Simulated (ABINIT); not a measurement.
# Quasiparticle gap of AlP (P6_3mc) in ABINIT

Aim: the G0W0 gap of AlP (P6_3mc) on LDA, step by step.

Method: LDA and many-body steps on it, plane waves, in ABINIT 10.8.3.

## Step 1: The starting structure

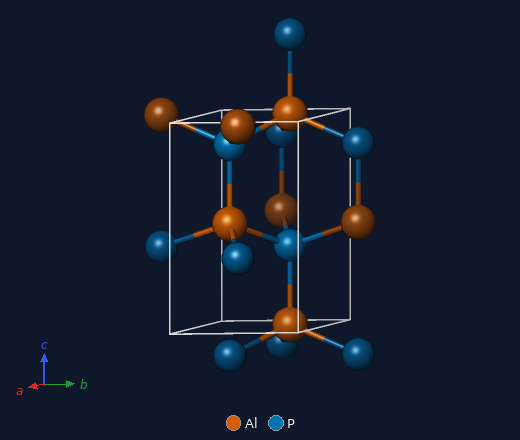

Start, viewed slightly off an axis; aluminium orange, phosphorus blue. Some periodic images of atoms are drawn too.

The cell and positions are those that the Materials Project relaxed with its own functionals (PBE, PBE+U or r2SCAN), kept fixed. This is not the form that AlP usually takes at ambient conditions.

## Step 2: Ground state

This step: ABINIT 10.8.3; DFT, LDA, plane waves, norm-conserving pseudopotentials.

The ground-state density comes first.

run.abi

```
acell 3*1.0 Angstrom
rprim 
  3.863482788917 0.000000000021 0.000000000000
  -1.931741394477 3.345874242275 0.000000000000
  0.000000000000 0.000000000000 6.341443150000
ntypat 2
znucl 13 15
natom 4
typat 1 1 2 2
xred 
  0.333333333333 0.666666666667 0.000069000000
  0.666666666667 0.333333333333 0.500069000000
  0.333333333333 0.666666666667 0.374931000000
  0.666666666667 0.333333333333 0.874931000000
pp_dirpath "pseudos"
pseudos "Al.upf, P.upf"
ecut 18
ngkpt 6 6 4
nshiftk 1
shiftk 0 0 0
kptopt 1
chksymbreak 0
nband 14
occopt 1
tolvrs 1e-10
nstep 60
prtwf 0
optforces 0
optstress 0
indata_prefix "in"
outdata_prefix "out"
tmpdata_prefix "tmp"
```

Launch:

```sh
> OMP_NUM_THREADS=1 mpirun -n 4 abinit run.abi > log
```

Numbers of over 12 decimals in the logs are rounded to 6 here.

The log of the run:

```text
.Version 10.8.3 of ABINIT. v10.8.2 released Aug 2026.

 Symmetries : space group P6_3 m c (#186); Bravais hP (primitive hexag.)
================================================================================
 Values of the parameters that define the memory need of the present run
     intxc =       0    ionmov =       0      iscf =       7    lmnmax =       6
     lnmax =       6     mgfft =      48  mpssoang =       3    mqgrid =    3001
     natom =       4  nloc_mem =       1    nspden =       1   nspinor =       1
    nsppol =       1      nsym =      12    n1xccc =    2501    ntypat =       2
    occopt =       1   xclevel =       1
-    mband =          14        mffmem =           1         mkmem =           6
       mpw =        2040          nfft =       43200          nkpt =          21
================================================================================
  Rough estimation (10% accuracy) of disk space for files :
================================================================================

--------------------------------------------------------------------------------
------------- Echo of variables that govern the present computation ------------
--------------------------------------------------------------------------------
 -outvars: echo values of preprocessed input variables --------
            acell      1.8897261259E+00  1.8897261259E+00  1.8897261259E+00 Bohr

      chksymbreak           0
             ecut      1.80000000E+01 Hartree
-          fftalg         312

              ixc       -1012
              kpt      0.00000000E+00  0.00000000E+00  0.00000000E+00
                       1.66666667E-01  0.00000000E+00  0.00000000E+00
                       3.33333333E-01  0.00000000E+00  0.00000000E+00
                       5.00000000E-01  0.00000000E+00  0.00000000E+00
                       1.66666667E-01  1.66666667E-01  0.00000000E+00
                       3.33333333E-01  1.66666667E-01  0.00000000E+00
                       3.33333333E-01  3.33333333E-01  0.00000000E+00
                       0.00000000E+00  0.00000000E+00  2.50000000E-01
                       1.66666667E-01  0.00000000E+00  2.50000000E-01
   [... 10 further rows ...]
                       3.33333333E-01  1.66666667E-01  5.00000000E-01
                       3.33333333E-01  3.33333333E-01  5.00000000E-01
         kptrlatt        6    0    0      0    6    0      0    0    4
          kptrlen      4.38055462E+01
P           mkmem           6
            natom           4
            nband          14
            ngfft          30      30      48
             nkpt          21
            nstep          60
             nsym          12
           ntypat           2
              occ      2.000000  2.000000  2.000000  2.000000  2.000000  2.000000
                       2.000000  2.000000  0.000000  0.000000  0.000000  0.000000
                       0.000000  0.000000
        optforces           0
        optstress           0
            prtwf           0
            rprim      3.8634827889E+00  2.1000000000E-11  0.0000000000E+00
[...]
spgroup         186

           tolvrs      1.00000000E-10

             xred      3.3333333333E-01  6.6666666667E-01  6.9000000000E-05
[...]
znucl       13.00000   15.00000

================================================================================

 chkinp: Checking input parameters for consistency.

================================================================================
== DATASET  1 ==================================================================
-   mpi_nproc: 4, omp_nthreads: 1 (-1 if OMP is not activated)

--- !DatasetInfo
iteration_state: {dtset: 1, }
dimensions: {natom: 4, nkpt: 21, mband: 14, nsppol: 1, nspinor: 1, nspden: 1, mpw: 2040, }
cutoff_energies: {ecut:  18.0, pawecutdg:  -1.0, }
electrons: {nelect:   1.60000000E+01, charge:   0.00000000E+00, occopt:   1.00000000E+00, tsmear:   1.00000000E-02, }

 Real(R)+Recip(G) space primitive vectors, cartesian coordinates (Bohr,Bohr^-1):
 R(1)=  7.3009244  0.0000000  0.0000000  G(1)=  0.1369690  0.0790791  0.0000000
 R(2)= -3.6504622  6.3227860  0.0000000  G(2)=  0.0000000  0.1581581  0.0000000
 R(3)=  0.0000000  0.0000000 11.9835908  G(3)=  0.0000000  0.0000000  0.0834474
 Unit cell volume ucvol=  5.5318870E+02 bohr^3
 Angles (23,13,12)=  9.00000000E+01  9.00000000E+01  1.20000000E+02 degrees

 getcut: wavevector=  0.0000  0.0000  0.0000  ngfft=  30  30  48
         ecut(hartree)=     18.000   => boxcut(ratio)=   2.09726

--- Pseudopotential description ------------------------------------------------
- Al Generated using ONCVPSP code by D. R. Hamann
- 13.00000   3.00000  180309                  znucl, zion, pspdat
12 -1012 2 -1 1854                            pspcod,pspxc,lmax,lloc,mmax
     nproj     2     2     2
  pspatm : epsatm=    0.57439143
         --- l  ekb(1:nproj) -->
[...]
pspatm: atomic psp has been read  and splines computed

- P Generated using ONCVPSP code by D. R. Hamann
- 15.00000   5.00000  180309                  znucl, zion, pspdat
12 -1012 2 -1 1298                            pspcod,pspxc,lmax,lloc,mmax
     nproj     2     2     2
  pspatm : epsatm=    7.03163270
         --- l  ekb(1:nproj) -->
[...]
pspatm: atomic psp has been read  and splines computed

   2.43392772E+02                                ecore*ucvol(ha*bohr**3)
--------------------------------------------------------------------------------

_setup2: Arith. and geom. avg. npw (full set) are    2017.549    2017.524

================================================================================

--- !BeginCycle
iteration_state: {dtset: 1, }
solver: {iscf: 7, nstep: 60, nline: 4, wfoptalg: 0, }
tolerances: {tolvrs: 1.00E-10, }

     iter   Etot(hartree)      deltaE(h)  residm     vres2
 ETOT  1  -18.689663703246    -1.869E+01 3.163E-02 6.203E+01
 ETOT  2  -18.721524742044    -3.186E-02 3.513E-03 3.530E+00
 ETOT  3  -18.723003949257    -1.479E-03 1.949E-03 7.741E-02
 ETOT  4  -18.723018159561    -1.421E-05 1.001E-03 2.440E-03
 ETOT  5  -18.723018478810    -3.192E-07 3.430E-04 1.858E-05
 ETOT  6  -18.723018482142    -3.331E-09 2.347E-04 7.434E-07
 ETOT  7  -18.723018482305    -1.635E-10 1.176E-04 2.797E-08
 ETOT  8  -18.723018482310    -5.056E-12 7.467E-05 2.877E-10
 ETOT  9  -18.723018482310    -1.208E-13 5.698E-05 5.407E-12

 At SCF step    9       vres2   =  5.41E-12 < tolvrs=  1.00E-10 =>converged.

--- !ResultsGS
iteration_state: {dtset: 1, }
comment   : Summary of ground state results
lattice_vectors:
- [  7.3009244,   0.0000000,   0.0000000, ]
- [ -3.6504622,   6.3227860,   0.0000000, ]
- [  0.0000000,   0.0000000,  11.9835908, ]
lattice_lengths: [   7.30092,    7.30092,   11.98359, ]
lattice_angles: [ 90.000,  90.000, 120.000, ] # degrees, (23, 13, 12)
lattice_volume:   5.5318870E+02
convergence: {deltae: -1.208E-13, res2:  5.407E-12, residm:  5.698E-05, diffor:  0.000E+00, }
etotal    :  -1.87230185E+01
entropy   :   0.00000000E+00
fermie    :   1.51598032E-01
cartesian_stress_tensor: null
pressure_GPa: null
xred      :
- [  3.3333E-01,   6.6667E-01,   6.9000E-05, Al]
- [  6.6667E-01,   3.3333E-01,   5.0007E-01, Al]
- [  3.3333E-01,   6.6667E-01,   3.7493E-01,  P]
- [  6.6667E-01,   3.3333E-01,   8.7493E-01,  P]
cartesian_forces: null
force_length_stats: {min: null, max: null, mean: null, }

 Integrated electronic density in atomic spheres:
 ------------------------------------------------
 Atom  Sphere_radius  Integrated_density
[...]
4        2.00000          2.86935543
================================================================================

 ----iterations are completed or convergence reached----

 Mean square residual over all n,k,spin=   56.690E-08; max=  56.981E-06
 reduced coordinates (array xred) for    4 atoms
       0.333333333333      0.666666666667      0.000069000000
       0.666666666667      0.333333333333      0.500069000000
       0.333333333333      0.666666666667      0.374931000000
       0.666666666667      0.333333333333      0.874931000000
 rms dE/dt=  0.0000E+00; max dE/dt=  0.0000E+00; dE/dt below (all hartree)
    1       0.000000000000      0.000000000000      0.000000000000
    2       0.000000000000      0.000000000000      0.000000000000
    3       0.000000000000      0.000000000000      0.000000000000
    4       0.000000000000      0.000000000000      0.000000000000

 cartesian coordinates (angstrom) at end:
    1     -1.233e-11     2.230583     0.00043756
    2      1.931741     1.115291     3.171159
    3     -1.233e-11     2.230583     2.377604
    4      1.931741     1.115291     5.548325
 length scales=  1.889726125908  1.889726125908  1.889726125908 bohr
              =  1.000000000000  1.000000000000  1.000000000000 angstroms
 prteigrs : about to open file out_EIG
 Fermi (or HOMO) energy (hartree) =   0.15160   Average Vxc (hartree)=  -0.33886
 Eigenvalues (hartree) for nkpt=  21  k points:
 kpt#   1, nband= 14, wtk=  0.00694, kpt=  0.0000  0.0000  0.0000 (reduced coord)
  -0.27416   -0.21250   -0.05647    0.11733    0.11733    0.14737    0.15160    0.15160
   0.23453    0.26361    0.30418    0.30418    0.32185    0.36178
 prteigrs : prtvol=0 or 1, do not print more k-points.

--- !EnergyTerms
iteration_state     : {dtset: 1, }
comment             : Components of total free energy in Hartree
kinetic             :  6.78105737474038E+00
hartree             :  1.86523138593988E+00
xc                  : -6.33473146079858E+00
Ewald energy        : -1.73758656400517E+01
psp_core            :  4.39981459546920E-01
local_psp           : -7.09670090191855E+00
non_local_psp       :  2.99800930023131E+00
total_energy        : -1.87230184823103E+01
total_energy_eV     : -5.09479287612787E+02
band_energy         : -2.48497237169410E-01

== END DATASET(S) ==============================================================
================================================================================

 -outvars: echo values of variables after computation  --------
           etotal     -1.8723018482E+01
            nband          14
             nkpt          21
          spgroup         186
 [... the other variables as echoed above ...]

 Calculation completed.
```

The job ended after 7.8 s (4 MPI ranks of Arm Neoverse V1, shared host; peak memory 0.27 GiB; 31 s of CPU time).

This step gave:

```yaml
total_energy: -509.4793 eV
gap: 1.808 eV
k_of_the_valence_top: 0, 0, 0
k_of_the_conduction_bottom: 0.5, 0, 0
least_direct_gap: 2.257 eV
```

The gap is indirect, with the least direct gap 0.45 eV higher.

(Part 1 of 3 ends here.)

[Paths, hosts, dates, memory and timing lines, banners, echoed tables and standing remarks are left out of the program output.]

[Logs are printed without paths, hosts, clocks, repeated set-up lines and the standing remarks that a program may print on its own settings, such as how far it seeks lower states.]

[Runs of the session that timed out or met a known fault of the program may be left out.]

[Hosts, paths, dates, database ids (printed as entryN), source tags and the programs' standing remarks are cut or masked in the printed files.]

[G0W0 gaps are taken among the corrected bands and points alone; a level outside them can change the order at an edge.]

[Where the unnamed code stands beside ABINIT at settings called matched, ABINIT's density can come from a denser mesh and the files from another edition; pairs whose starting gaps differed by over 0.03 eV were left out, so agreement reads better than it is.]
